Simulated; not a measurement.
## Sb_C (+1) in a 54-atom cell of SiC (F-43m)

One charge state (+1) of a substitutional impurity in SiC (F-43m), run in a cell of 54 host atoms with 1 C taken out and 1 Sb put in.

Calculated with an electronic-structure code; plane-wave PAW DFT, r2SCAN; relaxation and single points of a defect supercell at fixed charge in a uniform background.

### 1. The structure

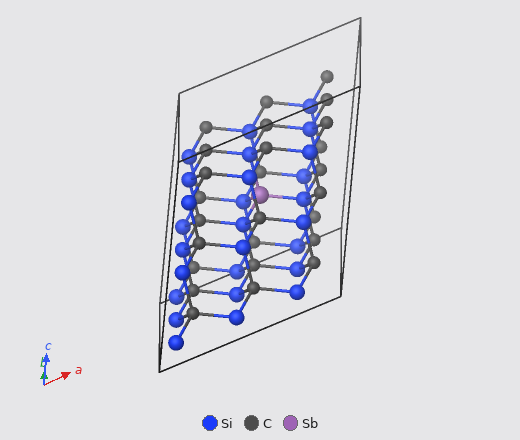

The cell as given, slightly off an axis (silicon blue, carbon dark grey, antimony purple).

The cell holds 54 atoms: 27 Si, 26 C and 1 Sb. Its edges and angles: a = 9.242 Å, b = 9.242 Å, c = 9.242 Å, α = 60.0°, β = 60.0°, γ = 60.0°. It derives from SiC (space group F-43m). Nearest the centre at fractional (0.417, 0.417, 0.417): Sb28 at 0.00 Å, Si29 at 1.89 Å, Si33 at 1.89 Å, Si45 at 1.89 Å, Si27 at 1.89 Å, C46 at 3.08 Å, C34 at 3.08 Å, C16 at 3.08 Å. The cell carries charge +1.

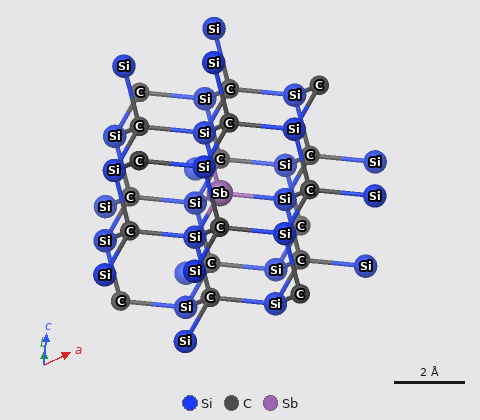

The atoms within 5 Å of the centre.

As a file:

```xyz
54
Lattice="0.0000 6.5349 6.5349 6.5349 0.0000 6.5349 6.5349 6.5349 0.0000" Properties=species:S:1:pos:R:3 pbc="T T T"
Si    0.0000    0.0000    0.0000
C     1.0891    1.0891    1.0891
Si    2.1783    2.1783    0.0000
C     3.2674    3.2674    1.0891
Si    4.3566    4.3566    0.0000
C     5.4457    5.4457    1.0891
Si    2.1783    0.0000    2.1783
C     3.2674    1.0891    3.2674
Si    4.3566    2.1783    2.1783
C     5.4457    3.2674    3.2674
Si    6.5349    4.3566    2.1783
C     7.6240    5.4457    3.2674
Si    4.3566    0.0000    4.3566
C     5.4457    1.0891    5.4457
Si    6.5349    2.1783    4.3566
C     7.6240    3.2674    5.4457
Si    8.7132    4.3566    4.3566
C     9.8023    5.4457    5.4457
Si    0.0000    2.1783    2.1783
C     1.0891    3.2674    3.2674
Si    2.1783    4.3566    2.1783
C     3.2674    5.4457    3.2674
Si    4.3566    6.5349    2.1783
C     5.4457    7.6240    3.2674
Si    2.1783    2.1783    4.3566
C     3.2674    3.2674    5.4457
Si    4.3566    4.3566    4.3566
Sb    5.4457    5.4457    5.4457
Si    6.5349    6.5349    4.3566
C     7.6240    7.6240    5.4457
Si    4.3566    2.1783    6.5349
C     5.4457    3.2674    7.6240
Si    6.5349    4.3566    6.5349
C     7.6240    5.4457    7.6240
Si    8.7132    6.5349    6.5349
C     9.8023    7.6240    7.6240
Si    0.0000    4.3566    4.3566
C     1.0891    5.4457    5.4457
Si    2.1783    6.5349    4.3566
C     3.2674    7.6240    5.4457
Si    4.3566    8.7132    4.3566
C     5.4457    9.8023    5.4457
Si    2.1783    4.3566    6.5349
C     3.2674    5.4457    7.6240
Si    4.3566    6.5349    6.5349
C     5.4457    7.6240    7.6240
Si    6.5349    8.7132    6.5349
C     7.6240    9.8023    7.6240
Si    4.3566    4.3566    8.7132
C     5.4457    5.4457    9.8023
Si    6.5349    6.5349    8.7132
C     7.6240    7.6240    9.8023
Si    8.7132    8.7132    8.7132
C     9.8023    9.8023    9.8023
```

Known beforehand: the electronic dielectric constant, 7.06, and the static one, 10.43, computed on the host (DFPT, PBEsol, on the r2SCAN cell), and a cell off the functional's own equilibrium shifts the ionic part.

The cell's shortest repeat is 9.2 Å.

### 2. Relaxation, r2SCAN

Each atom starts 0.05 Å or so off its site in a random direction: a symmetric start keeps its symmetry, and would miss off-centre moves and Jahn–Teller distortions. Forces are taken on a 2×2×2 shifted mesh. The cell holds 1 electron fewer than the neutral one, with a uniform background that keeps it neutral on the whole.

Input file qp1.relax/input.yaml:

```yaml
crystal:
  lattice:
    - [0.0, 2.17829624, 2.17829624]
    - [2.17829624, 0.0, 2.17829624]
    - [2.17829624, 2.17829624, 0.0]
  atoms:
    - { symbol: Si, position: [0.0, 0.0, 0.0] }
    - { symbol: C, position: [0.25, 0.25, 0.25] }
  supercell: [3, 3, 3]
  defects: [{ substitution: { at: 27, symbol: Sb } }]
total_charge: 1
basis:
  ecutwfc: 500
  xc_grid: 2
hamiltonian:
  xc: r2scan
  pseudopotentials: { kind: paw, paw: { folder: soft_1 } }
kpoints:
  mp_grid: { grid: [2, 2, 2], shift: [0.5, 0.5, 0.5] }
scf:
  occupations: { method: fixed }
  max_iter: 80
output:
  forces: true
  charged_corrections: { epsilon: 7.06, static_epsilon: 10.43 }
relax:
  f_tol: 0.02
  max_steps: 80
  random_displacement: { amplitude: 0.05, seed: 2905 }
checkpoint:
  write: "../qp1.relax.run"
  compress: false
  write_wavefunctions: true
  write_every: 100000
```

The run is started by

```sh
$ dft run input.yaml --threads 4 --pin off --max-ram 7536MiB --backend cpu --events-out ev --progress --plain --runs-dir out
```

Numbers of over 12 decimals in the logs are rounded to 6 here.

Log:

```text
[... repeated set-up lines and file paths are left out, and long positions are rounded to six places ...]
Engine: dft, x86_64-unknown-linux-gnu
Pseudopotentials: kind: paw
Pseudopotential: Si, paw, valence charge 4, recommended cutoff 500 eV (meta_gga), soft_1/Si.paw
Pseudopotential: C, paw, valence charge 4, recommended cutoff 500 eV (meta_gga), soft_1/C.paw
Pseudopotential: Sb, paw, valence charge 15, recommended cutoff 500 eV (meta_gga), soft_1/Sb.paw
Functional definition: r2SCAN
  parameter k0 = 0.174
  parameter k1 = 0.065
  parameter a1 = 4.9479
  exchange = r2scan_x(k0 = k0, k1 = k1, a1 = a1)
  correlation = r2scan_c
Crystal: 54 atoms, lattice volume = 558.142 Å³
Basis set: ecut = 500 eV, 14163 PW (Γ), exchange–correlation on 144×144×144 points (8 copies of the dense FFT grid, shifted against one another)
Bands: 167, of which v1, the nominal top of the filled ones, is band 113 counted from 1 (112 counted from 0)
Symmetry: 1 space group operations
k-points: 4 of 8 (time reversal used)
Non-local potential: Si, projectors of the file, l = 0: 2, l = 1: 2, l = 2: 1
Non-local potential: C, projectors of the file, l = 0: 2, l = 1: 2, l = 2: 1
Non-local potential: Sb, projectors of the file, l = 0: 2, l = 1: 2, l = 2: 2, l = 3: 1
PAW form: soft (Blöchl's): semilocal exchange-correlation on the pseudo side does not see the compensation charge
PAW frozen core: Si, regenerated for the run's functional (the file was generated under x = pbe(κ = 0.804, μ = 0.219515), c = pbe(β = 0.066725))
PAW frozen core: C, regenerated for the run's functional (the file was generated under x = pbe(κ = 0.804, μ = 0.219515), c = pbe(β = 0.066725))
PAW frozen core: Sb, regenerated for the run's functional (the file was generated under x = pbe(κ = 0.804, μ = 0.219515), c = pbe(β = 0.066725))
PAW one-centre angular grid: Si, 302 points (default); XC on 160 Gauss nodes
PAW one-centre angular grid: C, 302 points (default); XC on 219 of its mesh's 2255 points in the sphere
PAW one-centre angular grid: Sb, 590 points (default); XC on 160 Gauss nodes
Initial density: superposition of atomic densities (chi_scale 0.1, normalization cell, long waves kept (reshape's long-wave potential 0.14 eV rms))
Initial wavefunctions: pseudopotential atomic-orbital guess
Functional: x = r2scan, c = r2scan; τ floored in thin density (d = 2e-4 eV/Å³)
SCF iter   1: F=—  HF=-30329.850877 eV  |F-HF|=—  |Δ(HF+E_count)|=         —  Δρ=1.33e-1  dr2=1.21e2  dr2_τ=1.36e1  ethr=3.10e-3  ⟨swp⟩=5.0  Hψ=2352  notcnv=0  defer=200
preconditioner: auto → Resta (q_TF=auto, 2.347 Å⁻¹)  ε∞=3.9  [insulator: Δε(μ)=3.200 eV  Ē_g=13.557 eV  n_scr=112 (ndim 8)  ℏωp=23.1 eV  f_vac=0.000  ε∞_Penn≈3.9]
SCF iter   2: F=—  HF=-30300.273623 eV  |F-HF|=—  |Δ(HF+E_count)|=    2.96e1  Δρ=5.00e-2  dr2=1.33e1  dr2_τ=1.37e0  ethr=3.10e-3  ⟨swp⟩=3.0  Hψ=1412  notcnv=0  defer=204
SCF iter   3: F=—  HF=-30300.898883 eV  |F-HF|=—  |Δ(HF+E_count)|=   6.25e-1  Δρ=1.89e-2  dr2=1.37e0  dr2_τ=4.64e-2  ethr=3.10e-3  ⟨swp⟩=2.5  Hψ=973  notcnv=0  defer=206
SCF iter   4: F=—  HF=-30301.139008 eV  |F-HF|=—  |Δ(HF+E_count)|=   2.40e-1  Δρ=1.85e-3  dr2=1.38e-2  dr2_τ=1.73e-3  ethr=6.05e-4  ⟨swp⟩=3.0  Hψ=923  notcnv=0  defer=208
SCF iter   5: F=—  HF=-30301.142369 eV  |F-HF|=—  |Δ(HF+E_count)|=   3.36e-3  Δρ=5.19e-4  dr2=1.30e-3  dr2_τ=1.32e-4  ethr=6.10e-6  ⟨swp⟩=3.0  Hψ=951  notcnv=0  defer=208
SCF iter   6: F=—  HF=-30301.142419 eV  |F-HF|=—  |Δ(HF+E_count)|=   4.94e-5  Δρ=1.32e-4  dr2=1.06e-4  dr2_τ=1.25e-5  ethr=5.77e-7  ⟨swp⟩=2.0  Hψ=1128  notcnv=0  defer=208
SCF iter   7: F=-30301.142423 eV  HF=-30301.142422 eV  |F-HF|=4.58e-7  |Δ(HF+E_count)|=   3.76e-6  Δρ=2.89e-5  dr2=4.07e-6  dr2_τ=2.57e-7  ethr=4.42e-9  ⟨swp⟩=4.0  Hψ=2545  notcnv=0
SCF 1 converged in 7 iterations: F = -30301.142423 eV  dr2 = 4.07e-6
  greatest PAW one-centre occupation: 0.996 electrons in one spin orbital (limit 2), on the Sb atom at site 27 (counted from 0), in its partial waves of l = 2
relax step   1: F+E_penalty+E_count = -30301.14242281 eV  Δ(F+E_penalty+E_count) = +0.000e0 eV  max|allowed force component| = 1.631e1 eV/Å  Δτ_max = 0.0000 Å  (7 SCF iters, dr2 threshold 1.00e-5 eV, accepted)
[... the SCF cycles and remarks between the steps are left out from here to the last step ...]
relax step   2: F+E_penalty+E_count = -30312.36904761 eV  Δ(F+E_penalty+E_count) = -1.123e1 eV  max|allowed force component| = 6.434e0 eV/Å  Δτ_max = 0.1950 Å  (5 SCF iters, dr2 threshold 1.00e-4 eV, accepted)
relax step   3: F+E_penalty+E_count = -30316.62708228 eV  Δ(F+E_penalty+E_count) = -4.258e0 eV  max|allowed force component| = 5.735e-1 eV/Å  Δτ_max = 0.2000 Å  (6 SCF iters, dr2 threshold 1.00e-4 eV, accepted)
relax step   4: F+E_penalty+E_count = -30316.77554306 eV  Δ(F+E_penalty+E_count) = -1.485e-1 eV  max|allowed force component| = 1.218e-1 eV/Å  Δτ_max = 0.0354 Å  (5 SCF iters, dr2 threshold 2.06e-5 eV, accepted)
relax step   5: F+E_penalty+E_count = -30316.78150294 eV  Δ(F+E_penalty+E_count) = -5.960e-3 eV  max|allowed force component| = 1.825e-2 eV/Å  Δτ_max = 0.0058 Å  (5 SCF iters, dr2 threshold 9.27e-7 eV, accepted)
iter 1 solved again at ethr=1.86e-11 eV; its pass at ethr=3.10e-3 eV (dr2=4.20e-8 eV) is discarded
SCF iter   1: F=—  HF=-30316.781503 eV  |F-HF|=—  |Δ(HF+E_count)|=         —  Δρ=2.75e-6  dr2=4.21e-8  dr2_τ=3.82e-9  ethr=1.86e-11  ⟨swp⟩=1.0  Hψ=1572  notcnv=0  defer=190
SCF iter   2: F=-30316.781503 eV  HF=-30316.781503 eV  |F-HF|=4.25e-9  |Δ(HF+E_count)|=   6.92e-9  Δρ=1.59e-6  dr2=1.33e-8  dr2_τ=3.05e-10  ethr=1.86e-11  ⟨swp⟩=3.0  Hψ=1557  notcnv=0
SCF 6 converged in 2 iterations: F = -30316.781503 eV  dr2 = 1.33e-8
relax step   6: F+E_penalty+E_count = -30316.78150295 eV  Δ(F+E_penalty+E_count) = -8.691e-9 eV  max|allowed force component| = 1.825e-2 eV/Å  Δτ_max = 0.0000 Å  (2 SCF iters, accepted)
NSCF: frozen V_eff on 4 k-points
the band table was solved once a step of the walk had ended and its energy, with any forces and stress, was formed, with the checks that follow a solve (3941 applications of the Hamiltonian). They found nothing against the state; [...]
iter 1 solved again at ethr=5.88e-12 eV; its pass at ethr=3.10e-3 eV (dr2=1.33e-8 eV) is discarded
SCF iter   1: F=—  HF=-30316.781503 eV  |F-HF|=—  |Δ(HF+E_count)|=         —  Δρ=1.59e-6  dr2=1.33e-8  dr2_τ=3.04e-10  ethr=5.88e-12  ⟨swp⟩=1.0  Hψ=1868  notcnv=0
SCF iter   2: F=-30316.781503 eV  HF=-30316.781503 eV  |F-HF|=2.05e-9  |Δ(HF+E_count)|=   3.46e-9  Δρ=1.01e-6  dr2=5.42e-9  dr2_τ=7.78e-11  ethr=5.88e-12  ⟨swp⟩=3.0  Hψ=1464  notcnv=0
SCF 7 converged in 2 iterations: F = -30316.781503 eV  dr2 = 5.42e-9
NSCF: frozen V_eff on 4 k-points
the band table was solved once a step of the walk had ended and its energy, with any forces and stress, was formed, with the checks that follow a solve (2493 applications of the Hamiltonian). They found nothing against the state; [...]
SCF converged after 2 iterations
Free energy (F): -30316.781503 eV
Harris-Foulkes:  -30316.781503 eV  (|F-HF|=2.05e-9)
Internal energy: -30316.781503 eV  (E = F + TS)
E sigma→0 (E₀):  -30316.781503 eV
Fermi energy:    10.445768 eV
--- Per-component energies (eV) ---
  E_band       = 613.535603
  E_kinetic    = 3713.471088
  E_local      = -4233.802232  (includes V_loc(G=0)·N_el)
  E_nonlocal   = 1565.177742
  E_hartree    = 1630.161232
  E_xc         = -2786.394848
  E_vxc        = -3216.596168  (∫ρ·V_xc dr)
  E_paw        = -21209.801199  (= ΣΔE_a)
  E_vpaw       = -625.145104  (= ΣTr[D̂ρ^β])
  E_aug_tail   = 0.000421  (compensation charges beyond the density's cutoff)
  E_vtau       = 150.107371  (kinetic-family band-sum trace: ∫τ·v_τ [+ j·A + Jᵃ·Aᵃ] dr)
  E_ewald      = -8993.391949
  E_core_change = -2.201758  (= ΣΔE_core)
  E_smearing   = -0.000000  (= −TS)
  E_closure    = -0.000000  (closes the sum)
  E_deformation_potential = 18.671459  (in the stress; not in F)
  Σ components = -30316.781503   (vs F -30316.781503, Δ=0.00e0)
--- Forces (eV/Å), atoms counted from 1 ---
  atom   1  Si     0.00117710    -0.00317854     0.00072989
  atom   2  C     -0.00587842    -0.00014903     0.00497279
  [... 9 atoms left out ...]
  atom  12  C      0.00124523     0.00253642     0.00177745
  [... 3 atoms left out ...]
  atom  16  C     -0.00437546    -0.01157107     0.00803837
  [... 10 atoms left out ...]
  atom  27  Si     0.00951447     0.00570632     0.00002374
  atom  28  Sb    -0.00458148     0.00428436     0.01461825
  atom  29  Si    -0.00887157    -0.00229346     0.00463439
  atom  30  C     -0.00115296    -0.00191486    -0.00000830
  [... 2 atoms left out ...]
  atom  33  Si    -0.00810610     0.01034546    -0.00445241
  atom  34  C      0.00106412    -0.00423290     0.00089651
  [... 10 atoms left out ...]
  atom  45  Si     0.00989347    -0.01470550    -0.01820000
  atom  46  C     -0.00086239     0.00608178     0.00184404
  [... 8 atoms left out ...]
  max |Σ_I F_I| component: 2.49e-3 eV/Å
--- Charged-cell corrections in eV (Makov–Payne, q = +1.000 e, ε = 10.430) ---
  F (periodic)     = -30316.781503  (uncorrected; the corrections below are reported, never added to it)
  E_corr1          = +0.242156  (monopole, q²α_M/2εL)
  F Makov-Payne    = -30316.539347  (F + E_corr1; no measured alignment; for a localised charge, not one spread in a band: unchecked)
  no potential alignment in this run, which stands beside a crystal: run the host's input off dft write-host-input, and read the two finished runs by dft place-levels (neither reads a slab, a wire or a sheet, whose cell leaves a vacuum)
--- Band table (eV) ---
  k-point 0: bands = ["-18.1377", "-18.1351", "-18.1348", "-18.0428", [... 159 left out ...] "18.3878", "18.6318", "18.6638", "18.8929"]
  k-point 1: bands = ["-18.1377", "-18.1351", "-18.1348", "-18.0428", [... 159 left out ...] "18.5926", "18.6151", "18.6968", "18.7308"]
  [... further k-points left out ...]
--- Relaxed structure (6 steps of the walk, 6 accepted, 0 SCFs on fresh bases) ---
  F+E_penalty+E_count = -30316.78150295 eV   max|allowed force component| = 1.825e-2 eV/Å
  atoms:
    - { symbol: Si, position: [-0.000638, -0.000285, 0.000163] }
    - { symbol: C, position: [0.082809, 0.083199, 0.083644] }
    [... 9 atoms left out ...]
    - { symbol: C, position: [0.075375, 0.417094, 0.756251] }
    [... 3 atoms left out ...]
    - { symbol: C, position: [0.075389, 0.755805, 0.417580] }
    [... 10 atoms left out ...]
    - { symbol: Si, position: [0.315713, 0.316058, 0.316459] }
    - { symbol: Sb, position: [0.415927, 0.416306, 0.416809] }
    - { symbol: Si, position: [0.315762, 0.316210, 0.717605] }
    - { symbol: C, position: [0.416726, 0.417116, 0.756115] }
    [... 2 atoms left out ...]
    - { symbol: Si, position: [0.315782, 0.717146, 0.316613] }
    - { symbol: C, position: [0.416739, 0.755664, 0.417530] }
    [... 10 atoms left out ...]
    - { symbol: Si, position: [0.716819, 0.316197, 0.316587] }
    - { symbol: C, position: [0.755332, 0.417115, 0.417496] }
    [... 8 atoms left out ...]
```

It took 2.7 min on 4 threads of Intel Xeon Platinum 8259CL at 2.50GHz (Skylake/Cascade Lake), shared host; peak memory 2.9 GiB; 9.9 min of CPU time.

Relaxation path:

```
step  energy less that of the first step (eV)  largest force component (eV/Å)
   1                                   0.0000                         16.3099
   2                                 -11.2266                          6.4342
   3                                 -15.4847                          0.5735
   4                                 -15.6331                          0.1218
   5                                 -15.6391                          0.0183
   6                                 -15.6391                          0.0182
```

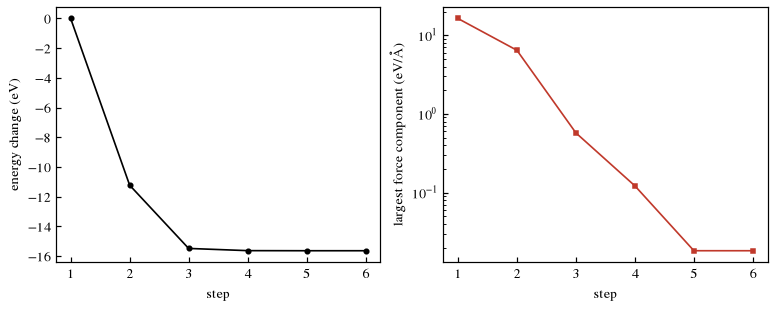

Energy and largest force along the relaxation.

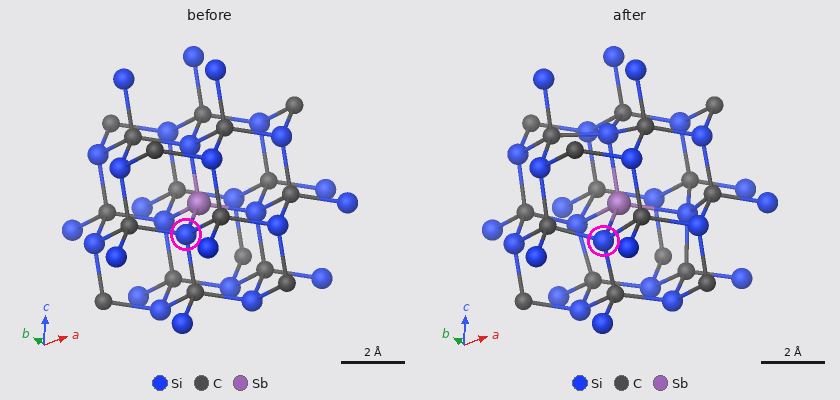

Before and after: the atoms that start within 5 Å of the centre. Si27, which moves most, is ringed if it is among them.

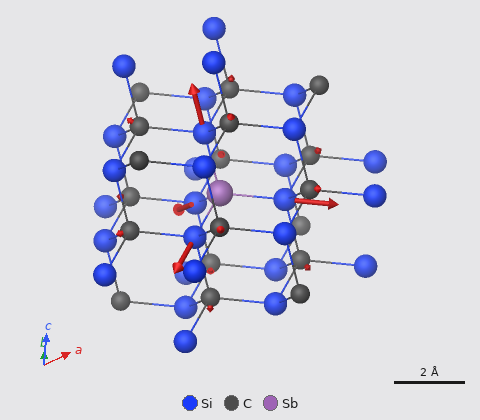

Displacements in the relaxation from the typed sites near the centre, exaggerated, the mean shift taken out; the longest in the cell stands for 0.39 Å.

The atoms that moved most (Å, from the sites as typed, ahead of the random displacement, the mean shift of all atoms taken out):

```
atom      dx      dy      dz  length
Si27  -0.223  -0.223  -0.222   0.385
Si45  -0.221   0.221   0.221   0.383
Si29   0.221   0.221  -0.221   0.383
Si33   0.221  -0.221   0.221   0.383
 C12   0.044  -0.008  -0.044   0.063
 C16   0.044  -0.043  -0.008   0.062
 C40  -0.044   0.044  -0.008   0.062
 C22  -0.044   0.008  -0.044   0.062
```

The largest force component ends at 0.0182 eV/Å, within the tolerance of 0.02 eV/Å. The energy fell by 15.64 eV, counted from the randomly displaced start.

Neighbours of Sb28 at the end:

```
atom  distance (Å)
Si29         2.270
Si27         2.270
Si33         2.270
Si45         2.270
 C10         3.140
 C22         3.140
 C26         3.141
 C24         3.142
 C12         3.142
 C40         3.142
 C16         3.142
 C32         3.143
 C44         3.143
 C30         3.143
 C34         3.143
 C46         3.144
```

(Part 1 of 2 ends here.)

[Logs are printed without paths, hosts, clocks, repeated set-up lines and the standing remarks that a program may print on its own settings, such as how far it seeks lower states.]

[Hosts, paths, dates, database ids (printed as entryN), source tags and the programs' standing remarks are cut or masked in the printed files.]

[A defect's name tells the site on which it was built; relaxed atoms can leave that site.]

[For some hosts the program warned that the k-mesh of the response run may be too coarse for force constants and the static dielectric constant; such warnings are not shown here.]
